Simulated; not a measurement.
C20H: geometry relaxation (part 1 of 3)

C20H (slab, 21 atoms in the cell), computed with DFT PBE, scalar-relativistic, plane waves, PAW, PAW set soft_1, no spin polarisation.

The structure derives from a Materials Project entry. The input holds or restrains some coordinates. Forces given for the steps count only the free coordinates.

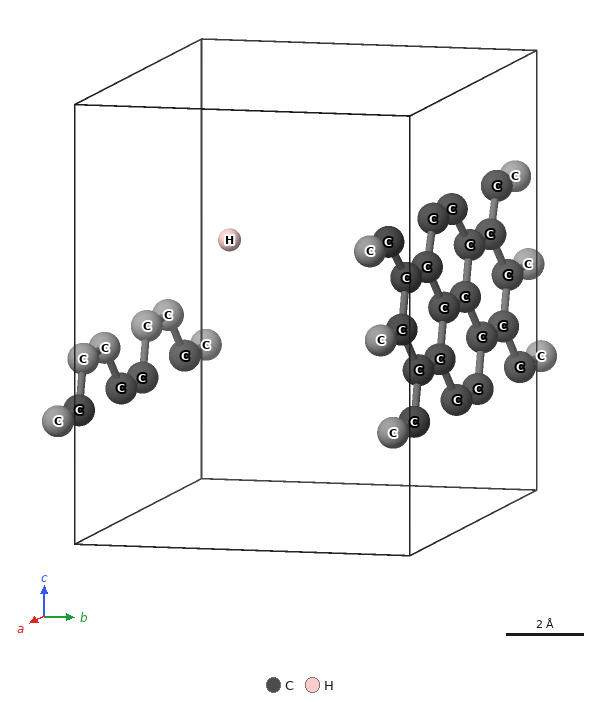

The structure as given in the input (ball-and-stick view of the cell of the calculation, with the vacuum cut short, seen slightly off an axis; neighbours outside the cell are drawn fainter). An atom can appear more than once, as a periodic image.

## Input file
```yaml
crystal:
  lattice:
    - [8.5436715405, 0.0, 0.0]
    - [-2.1359178851, 8.6110540208, 0.0]
    - [0.0, 0.0, 20.2788032239]
  atoms:
    - { symbol: C, position: [0.0782061927, 0.9794914374, 0.197250299] }
    - { symbol: C, position: [0.5782061927, 0.9794914374, 0.197250299] }
    - { symbol: C, position: [0.411539526, 0.9794914374, 0.197250299] }
    - { symbol: C, position: [0.911539526, 0.9794914374, 0.197250299] }
    - { symbol: C, position: [0.3230790521, 0.9589828748, 0.2574344206] }
    - { symbol: C, position: [0.823079052, 0.9589828748, 0.2574344206] }
    - { symbol: C, position: [0.1564123854, 0.9589828748, 0.2574344206] }
    - { symbol: C, position: [0.6564123854, 0.9589828748, 0.2574344206] }
    - { symbol: C, position: [0.0669022322, 0.9383832545, 0.3175270258] }
    - { symbol: C, position: [0.5669022322, 0.9383832545, 0.3175270258] }
    - { symbol: C, position: [0.4022890672, 0.9383830569, 0.3175270292] }
    - { symbol: C, position: [0.9022890672, 0.9383830569, 0.3175270292] }
    - { symbol: C, position: [0.3111132839, 0.9176696404, 0.3778998177] }
    - { symbol: C, position: [0.8111132839, 0.9176696404, 0.3778998177] }
    - { symbol: C, position: [0.1477212297, 0.9176696493, 0.3778997293] }
    - { symbol: C, position: [0.6477212297, 0.9176696493, 0.3778997293] }
    - { symbol: C, position: [0.0473700365, 0.898797004, 0.4329048735] }
    - { symbol: C, position: [0.5473700365, 0.898797004, 0.4329048735] }
    - { symbol: C, position: [0.4020265048, 0.8987962851, 0.4329053903] }
    - { symbol: C, position: [0.9020265048, 0.8987962851, 0.4329053903] }
    - { symbol: H, position: [0.1723700365, 1.148797004, 0.3609090311] }
basis:
  ecutwfc: 420
kpoints:
  mp_grid: { grid: [4, 3, 1] }
hamiltonian:
  xc: pbe
  pseudopotentials: { kind: paw, paw: { folder: soft_1 } }
scf:
  occupations: { method: gaussian, width: 0.1 }
output:
  forces: true
  eigenvalues: true
relax:
  adjacent_minimum: "off"
  f_tol: 0.025
  max_steps: 16
  constraints:
    - { sites: [0, 1, 2, 3, 4, 5, 6, 7, 8, 9, 10, 11, 12, 13, 14, 15, 16, 17, 18, 19] }
    - { sites: [20], fix: xy }
efield:
  axis: 3
  dipole_correction: true
  ramp_width: 0.04
```

Launch command:
```bash
dft run input.yaml --threads 4 --pin off --max-ram 12288MiB --backend cpu --events-out ev --progress --plain --runs-dir out
```

## The program's output
```
Engine: dft, aarch64-unknown-linux-gnu
Pseudopotentials: kind: paw
Pseudopotential: C, paw, valence charge 4, recommended cutoff 420 eV (normal), [file]
Pseudopotential: H, paw, valence charge 1, recommended cutoff 420 eV (normal), [file]
Functional definition: PBE
  parameter kappa = 0.804
  parameter beta = 0.06672455060314922
  exchange = pbe_x(kappa = kappa, mu = beta*pi^2/3)
  correlation = pbe_c(beta = beta)
Crystal: 21 atoms, lattice volume = 1491.912 Å³
Basis set: ecut = 420 eV, 29123 PW (Γ), exchange–correlation on 120×120×288 points (8 copies of the dense FFT grid, shifted against one another)
Bands: 62, of which v1, the nominal top of the filled ones, is band 41 counted from 1 (40 counted from 0)
Symmetry: 1 space group operations
Space group: P1 (ITA 1), of the structure as read, at distance tolerance 1.1e-4 Å
k-points: 7 of 12 (time reversal used)
Non-local potential: C, projectors of the file, l = 0: 2, l = 1: 2, l = 2: 1
Non-local potential: H, projectors of the file, l = 0: 2, l = 1: 1
PAW form: soft (Blöchl's): semilocal exchange-correlation on the pseudo side does not see the compensation charge
PAW one-centre angular grid: C, 110 points (default); XC on 64 Gauss nodes
PAW one-centre angular grid: H, 110 points (default); XC on 64 Gauss nodes
Initial wavefunctions: pseudopotential atomic-orbital guess
Functional: x = pbe(κ = 0.804, μ = 0.2195149727645171), c = pbe(β = 0.06672455060314922)
SCF iter   1: F=—  HF=-5026.192485 eV  |F-HF|=—  |Δ(HF+E_count)|=         —  Δρ=4.68e-2  dr2=3.71e1  ethr=3.10e-3  p=0.000 e·Å  D=2.98e-8 V/Å  ΔV_dip=-0.00 eV  dr2_dipole=1.96e-1  V_vac-E_F(+/−)=8.10/8.10 eV  ⟨swp⟩=14.1  Hψ=3097  notcnv=0  defer=31
efield: sawtooth ramp at fractional position 0.7951 (placed from the atoms, in the widest stretch of the axis that holds none; the zero of the levels goes with the place), width 0.0400; the density the first Hamiltonian is built on has a dipole p = 0.000 e·Å; the dipole correction subtracts the counter field D = 2.98e-8 V/Å, which shifts the + side's vacuum level by -0.00 eV against the − side's; the planar-averaged density in the ramp window peaks in size at 6.3e-8 e/Å³
preconditioner: auto → LDOS  [insulator: Δε(μ)=0.343 eV  Ē_g=12.641 eV  σ=0.100 eV  W_gap=0.50  n_scr=118 (ndim 8)  ℏωp=8.1 eV  f_vac=0.769  D(μ)=5.73/eV (n_scr^D=16)  ε∞_Penn≈1.4  β→1.0]
SCF iter   2: F=—  HF=-5028.159464 eV  |F-HF|=—  |Δ(HF+E_count)|=    1.97e0  Δρ=3.92e-2  dr2=5.10e1  ethr=3.10e-3  p=1.107 e·Å  D=1.34e-1 V/Å  ΔV_dip=-2.72 eV  dr2_dipole=1.22e0  V_vac-E_F(+/−)=3.85/6.57 eV  ⟨swp⟩=4.6  Hψ=1221  notcnv=0  defer=99
SCF iter   3: F=—  HF=-5012.780604 eV  |F-HF|=—  |Δ(HF+E_count)|=    1.54e1  Δρ=1.21e-2  dr2=4.80e0  ethr=3.10e-3  p=0.437 e·Å  D=5.30e-2 V/Å  ΔV_dip=-1.08 eV  dr2_dipole=8.05e-2  V_vac-E_F(+/−)=5.34/6.41 eV  ⟨swp⟩=3.7  Hψ=1011  notcnv=0  defer=102
SCF iter   4: F=—  HF=-5013.382807 eV  |F-HF|=—  |Δ(HF+E_count)|=   6.02e-1  Δρ=1.49e-2  dr2=8.86e0  ethr=3.10e-3  p=0.426 e·Å  D=5.16e-2 V/Å  ΔV_dip=-1.05 eV  dr2_dipole=3.49e-1  V_vac-E_F(+/−)=5.75/6.80 eV  ⟨swp⟩=2.7  Hψ=653  notcnv=0  defer=89
SCF iter   5: F=—  HF=-5012.501675 eV  |F-HF|=—  |Δ(HF+E_count)|=   8.81e-1  Δρ=5.02e-3  dr2=1.02e0  ethr=3.10e-3  p=0.341 e·Å  D=4.14e-2 V/Å  ΔV_dip=-0.84 eV  dr2_dipole=3.28e-2  V_vac-E_F(+/−)=5.51/6.35 eV  ⟨swp⟩=2.0  Hψ=370  notcnv=0  defer=89
SCF iter   6: F=—  HF=-5012.455950 eV  |F-HF|=—  |Δ(HF+E_count)|=   4.57e-2  Δρ=4.17e-3  dr2=6.21e-1  ethr=1.25e-3  p=0.331 e·Å  D=4.01e-2 V/Å  ΔV_dip=-0.81 eV  dr2_dipole=3.08e-2  V_vac-E_F(+/−)=5.31/6.12 eV  ⟨swp⟩=1.0  Hψ=504  notcnv=0  defer=89
SCF iter   7: F=—  HF=-5012.440820 eV  |F-HF|=—  |Δ(HF+E_count)|=   1.51e-2  Δρ=8.82e-4  dr2=2.18e-2  ethr=7.67e-4  p=0.333 e·Å  D=4.04e-2 V/Å  ΔV_dip=-0.82 eV  dr2_dipole=3.98e-4  V_vac-E_F(+/−)=5.35/6.17 eV  ⟨swp⟩=1.0  Hψ=333  notcnv=0  defer=89
SCF iter   8: F=—  HF=-5012.440440 eV  |F-HF|=—  |Δ(HF+E_count)|=   3.80e-4  Δρ=5.41e-4  dr2=5.34e-3  ethr=2.69e-5  p=0.329 e·Å  D=3.99e-2 V/Å  ΔV_dip=-0.81 eV  dr2_dipole=4.95e-6  V_vac-E_F(+/−)=5.33/6.14 eV  ⟨swp⟩=2.3  Hψ=480  notcnv=0  defer=89
SCF iter   9: F=—  HF=-5012.440519 eV  |F-HF|=—  |Δ(HF+E_count)|=   7.84e-5  Δρ=4.21e-4  dr2=3.94e-3  ethr=6.59e-6  p=0.323 e·Å  D=3.92e-2 V/Å  ΔV_dip=-0.80 eV  dr2_dipole=5.29e-5  V_vac-E_F(+/−)=5.34/6.13 eV  ⟨swp⟩=2.6  Hψ=552  notcnv=0  defer=89
SCF iter  10: F=—  HF=-5012.440536 eV  |F-HF|=—  |Δ(HF+E_count)|=   1.69e-5  Δρ=1.68e-4  dr2=6.82e-4  ethr=4.86e-6  p=0.320 e·Å  D=3.88e-2 V/Å  ΔV_dip=-0.79 eV  dr2_dipole=7.81e-7  V_vac-E_F(+/−)=5.34/6.13 eV  ⟨swp⟩=1.3  Hψ=355  notcnv=0  defer=89
SCF iter  11: F=—  HF=-5012.440591 eV  |F-HF|=—  |Δ(HF+E_count)|=   5.55e-5  Δρ=1.67e-4  dr2=1.21e-3  ethr=8.43e-7  p=0.318 e·Å  D=3.86e-2 V/Å  ΔV_dip=-0.78 eV  dr2_dipole=9.70e-5  V_vac-E_F(+/−)=5.34/6.13 eV  ⟨swp⟩=2.4  Hψ=451  notcnv=0  defer=89
SCF iter  12: F=—  HF=-5012.440563 eV  |F-HF|=—  |Δ(HF+E_count)|=   2.81e-5  Δρ=6.52e-5  dr2=1.73e-4  ethr=8.43e-7  p=0.318 e·Å  D=3.85e-2 V/Å  ΔV_dip=-0.78 eV  dr2_dipole=1.78e-5  V_vac-E_F(+/−)=5.34/6.13 eV  ⟨swp⟩=1.0  Hψ=333  notcnv=0  defer=89
SCF iter  13: F=—  HF=-5012.440560 eV  |F-HF|=—  |Δ(HF+E_count)|=   3.16e-6  Δρ=2.84e-5  dr2=3.65e-5  ethr=2.13e-7  p=0.317 e·Å  D=3.85e-2 V/Å  ΔV_dip=-0.78 eV  dr2_dipole=4.57e-6  V_vac-E_F(+/−)=5.34/6.13 eV  ⟨swp⟩=1.0  Hψ=333  notcnv=0  defer=89
SCF iter  14: F=-5012.440558 eV  HF=-5012.440559 eV  |F-HF|=1.22e-6  |Δ(HF+E_count)|=   4.67e-7  Δρ=7.27e-6  dr2=1.90e-6  ethr=1.93e-8  p=0.317 e·Å  D=3.84e-2 V/Å  ΔV_dip=-0.78 eV  dr2_dipole=3.14e-7  V_vac-E_F(+/−)=5.35/6.12 eV  ⟨swp⟩=30.6  Hψ=3793  notcnv=0
SCF 1 converged in 14 iterations: F = -5012.440558 eV  dr2 = 1.90e-6
  greatest PAW one-centre occupation: 0.686 electrons in one spin orbital (limit 2), on the C atom at site 19 (counted from 0), in its partial waves of l = 0
relax step   1: F+E_penalty+E_count = -5012.44055825 eV  Δ(F+E_penalty+E_count) = +0.000e0 eV  max|allowed force component| = 7.995e-2 eV/Å  Δτ_max = 0.0000 Å  (14 SCF iters, dr2 threshold 1.56e-5 eV, accepted)
Initial density: handed on by an earlier stage of this run
Initial wavefunctions: those handed on with the density
iter 1 solved again at ethr=4.86e-5 eV; its pass at ethr=3.10e-3 eV (dr2=3.94e-2 eV) is discarded
SCF iter   1: F=—  HF=-5012.454632 eV  |F-HF|=—  |Δ(HF+E_count)|=         —  Δρ=1.08e-3  dr2=4.12e-2  ethr=4.86e-5  p=0.317 e·Å  D=3.84e-2 V/Å  ΔV_dip=-0.78 eV  dr2_dipole=1.65e-3  V_vac-E_F(+/−)=5.37/6.15 eV  ⟨swp⟩=1.0  Hψ=1175  notcnv=0  defer=86
efield: sawtooth ramp at fractional position 0.7951 (handed on by an earlier solve), width 0.0400; the density the first Hamiltonian is built on has a dipole p = 0.317 e·Å; the dipole correction subtracts the counter field D = 3.84e-2 V/Å, which shifts the + side's vacuum level by -0.78 eV against the − side's; the planar-averaged density in the ramp window peaks in size at 6.0e-7 e/Å³
preconditioner: auto → LDOS  [metal: Δε(μ)=0.049 eV  Ē_g=12.222 eV  σ=0.100 eV  W_gap=0.26  n_scr=118 (ndim 8)  ℏωp=8.7 eV  f_vac=0.789  D(μ)=11.85/eV (n_scr^D=42)  β→1.0]
SCF iter   2: F=—  HF=-5012.451632 eV  |F-HF|=—  |Δ(HF+E_count)|=   3.00e-3  Δρ=3.70e-4  dr2=3.07e-3  ethr=4.86e-5  p=0.313 e·Å  D=3.79e-2 V/Å  ΔV_dip=-0.77 eV  dr2_dipole=6.31e-6  V_vac-E_F(+/−)=5.36/6.13 eV  ⟨swp⟩=1.0  Hψ=336  notcnv=0  defer=86
SCF iter   3: F=—  HF=-5012.452569 eV  |F-HF|=—  |Δ(HF+E_count)|=   9.37e-4  Δρ=3.07e-4  dr2=2.34e-3  ethr=3.80e-6  p=0.313 e·Å  D=3.79e-2 V/Å  ΔV_dip=-0.77 eV  dr2_dipole=1.08e-5  V_vac-E_F(+/−)=5.36/6.13 eV  ⟨swp⟩=2.0  Hψ=567  notcnv=0  defer=86
SCF iter   4: F=—  HF=-5012.452387 eV  |F-HF|=—  |Δ(HF+E_count)|=   1.82e-4  Δρ=1.27e-4  dr2=4.42e-4  ethr=2.88e-6  p=0.313 e·Å  D=3.79e-2 V/Å  ΔV_dip=-0.77 eV  dr2_dipole=3.42e-6  V_vac-E_F(+/−)=5.36/6.13 eV  ⟨swp⟩=2.6  Hψ=571  notcnv=0  defer=86
SCF iter   5: F=—  HF=-5012.452430 eV  |F-HF|=—  |Δ(HF+E_count)|=   4.29e-5  Δρ=7.44e-5  dr2=1.53e-4  ethr=5.46e-7  p=0.313 e·Å  D=3.80e-2 V/Å  ΔV_dip=-0.77 eV  dr2_dipole=1.96e-6  V_vac-E_F(+/−)=5.36/6.13 eV  ⟨swp⟩=2.0  Hψ=501  notcnv=0  defer=86
SCF iter   6: F=—  HF=-5012.452431 eV  |F-HF|=—  |Δ(HF+E_count)|=   8.91e-7  Δρ=5.10e-5  dr2=7.27e-5  ethr=1.88e-7  p=0.314 e·Å  D=3.81e-2 V/Å  ΔV_dip=-0.77 eV  dr2_dipole=6.09e-8  V_vac-E_F(+/−)=5.36/6.13 eV  ⟨swp⟩=2.9  Hψ=635  notcnv=0  defer=86
SCF iter   7: F=—  HF=-5012.452376 eV  |F-HF|=—  |Δ(HF+E_count)|=   5.53e-5  Δρ=3.50e-5  dr2=3.27e-5  ethr=8.97e-8  p=0.314 e·Å  D=3.81e-2 V/Å  ΔV_dip=-0.77 eV  dr2_dipole=2.04e-8  V_vac-E_F(+/−)=5.36/6.13 eV  ⟨swp⟩=2.0  Hψ=469  notcnv=0  defer=86
SCF iter   8: F=—  HF=-5012.452378 eV  |F-HF|=—  |Δ(HF+E_count)|=   2.35e-6  Δρ=1.87e-5  dr2=9.16e-6  ethr=4.04e-8  p=0.315 e·Å  D=3.82e-2 V/Å  ΔV_dip=-0.77 eV  dr2_dipole=9.79e-8  V_vac-E_F(+/−)=5.36/6.13 eV  ⟨swp⟩=2.6  Hψ=501  notcnv=0  defer=86
SCF iter   9: F=—  HF=-5012.452381 eV  |F-HF|=—  |Δ(HF+E_count)|=   3.18e-6  Δρ=6.39e-6  dr2=1.23e-6  ethr=1.13e-8  p=0.315 e·Å  D=3.82e-2 V/Å  ΔV_dip=-0.77 eV  dr2_dipole=7.12e-8  V_vac-E_F(+/−)=5.36/6.13 eV  ⟨swp⟩=2.3  Hψ=526  notcnv=0  defer=86
SCF iter  10: F=—  HF=-5012.452382 eV  |F-HF|=—  |Δ(HF+E_count)|=   2.82e-7  Δρ=1.82e-6  dr2=1.04e-7  ethr=1.52e-9  p=0.315 e·Å  D=3.82e-2 V/Å  ΔV_dip=-0.77 eV  dr2_dipole=5.05e-9  V_vac-E_F(+/−)=5.36/6.13 eV  ⟨swp⟩=2.3  Hψ=576  notcnv=0  defer=86
SCF iter  11: F=-5012.452382 eV  HF=-5012.452382 eV  |F-HF|=5.13e-8  |Δ(HF+E_count)|=   1.69e-7  Δρ=7.64e-7  dr2=1.55e-8  ethr=1.23e-10  p=0.315 e·Å  D=3.82e-2 V/Å  ΔV_dip=-0.77 eV  dr2_dipole=9.44e-10  V_vac-E_F(+/−)=5.36/6.13 eV  ⟨swp⟩=15.9  Hψ=2322  notcnv=0
SCF 2 converged in 11 iterations: F = -5012.452382 eV  dr2 = 1.55e-8
  greatest PAW one-centre occupation: 0.685 electrons in one spin orbital (limit 2), on the C atom at site 19 (counted from 0), in its partial waves of l = 0
relax step   2: F+E_penalty+E_count = -5012.45238195 eV  Δ(F+E_penalty+E_count) = -1.182e-2 eV  max|allowed force component| = 1.128e-1 eV/Å  Δτ_max = 0.1189 Å  (11 SCF iters, accepted)
```

Timing: the PBE relaxation behind this (21 atoms in its input) needed 3.4 min on 4 threads of Arm Neoverse N1, with a peak memory of 2.3 GiB. The host was shared, and the program was a development build.
